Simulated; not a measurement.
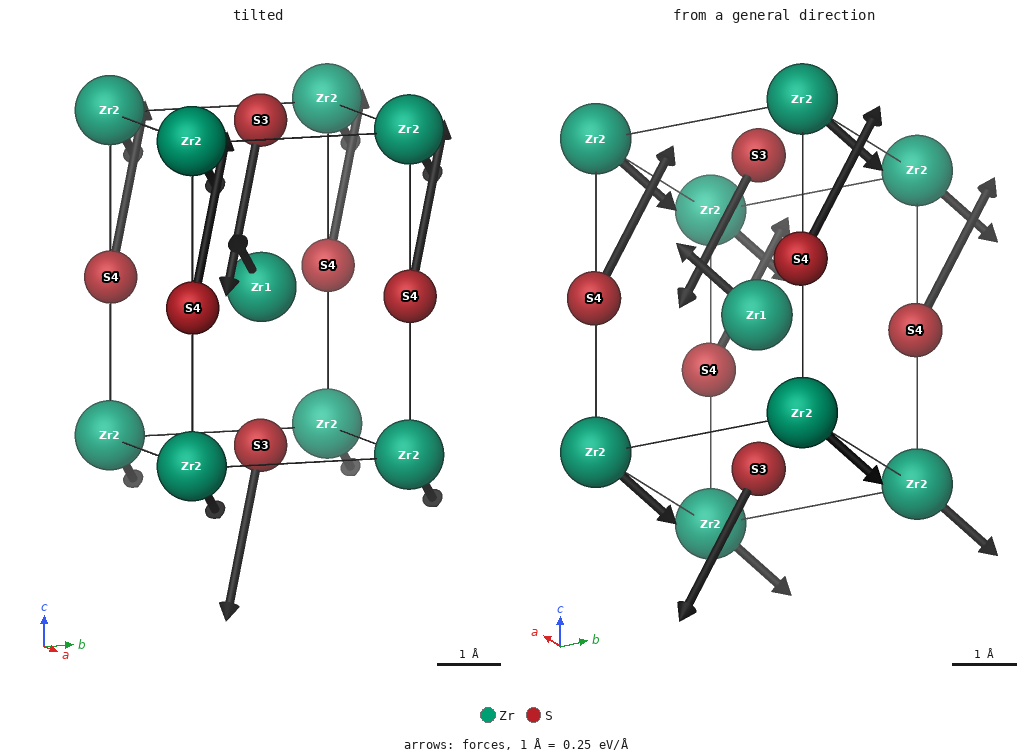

The image is a spheres-only drawing of a crystal, viewed slightly off an axis and from a general direction. The edges of the simulation cell are marked. The arrows are the computed forces on the atoms.

System: ZrS. Results below were computed with DFT r2SCAN, scalar-relativistic, plane waves, PAW; the settings were plane-wave cutoff 500 eV, a 10×10×8 grid in reciprocal space, Gaussian smearing of 0.15 eV, no spin polarisation.

> Is the structure at a minimum of the energy?

No. The atoms still feel forces of up to about 0.64 eV/Å, far above a usual threshold of 0.01 to 0.03 eV/Å.

> Which atom carries the strongest force?

S3 and S4, about 0.64 eV/Å.

> How big are the forces on each element on average?

Mean magnitudes: about Zr 0.29 eV/Å, S 0.64 eV/Å.

It goes back to a structure as deposited in the Crystallography Open Database. The cell was then strained or its atoms displaced on purpose. It was the input of a calculation with the program.

The r2SCAN single point behind this (4 atoms in its input) needed 22 s of wall time on 2 threads of Intel Xeon 6975P-C (Granite Rapids), with a peak memory of 1.1 GiB. The host was shared with other jobs. The program was a development build.
